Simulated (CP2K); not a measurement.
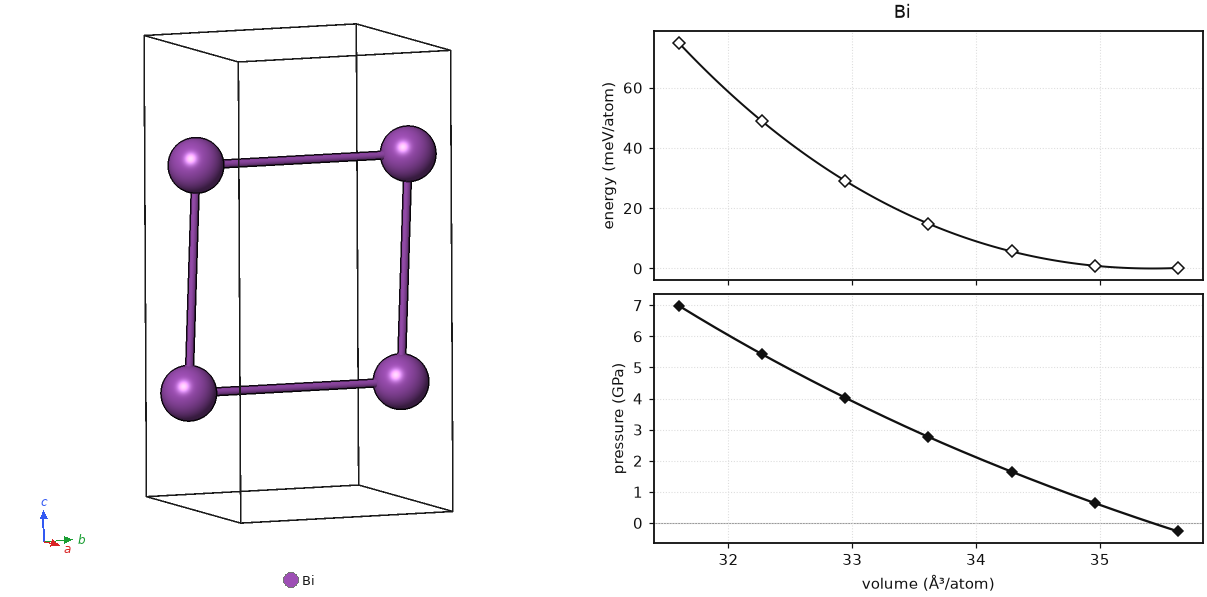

The figure shows the energy and pressure against volume for Bi, space group P2/m (No. 10). The conventional cell is drawn beside the plot.

Cell as given: a = 3.238 Å, b = 3.222 Å, c = 6.444 Å, α = 90.00°, β = 90.72°, γ = 90.00°; 2 atoms.

Method: DFT in Gaussian orbitals with a plane-wave density, no spin polarisation; energies at scaled volumes of the given cell, shape and fractions fixed, counted from the fit's minimum, third-order Birch-Murnaghan fit (CP2K 2026.2). Level: PBE.

k mesh 8×8×4; occupations Fermi–Dirac; smearing width 0.05 eV; potentials GTH PBE with UZH TZVP basis; density cutoff 6123 eV; program settings ngrids 5, basis sets Bi TZVP-MOLOPT-PBE-GTH-q5, cutoff ry 450 Ry, rel cutoff ry 60 Ry.

Give the fitted equation-of-state parameters.

Answer. A third-order Birch–Murnaghan fit gives V0 = 35.42 Å³/atom, B0 = 46.8 GPa and B′ = 4.7.

What does the pressure do across the range?

Answer. It falls from 6.99 GPa at volume 31.60 Å³/atom to −0.27 GPa at 35.63 Å³/atom, and changes sign near 35.43 Å³/atom.

Keep in mind: spin-orbit coupling left out, heavy elements; shape and atomic fractions are frozen while scaling, which makes layered, chain and framework solids too stiff.

Cost: the PBE equation of state behind this (2 atoms in its input) took 2.2 min of wall time on one thread of Arm Neoverse V2. The host was shared, so the time is rough.
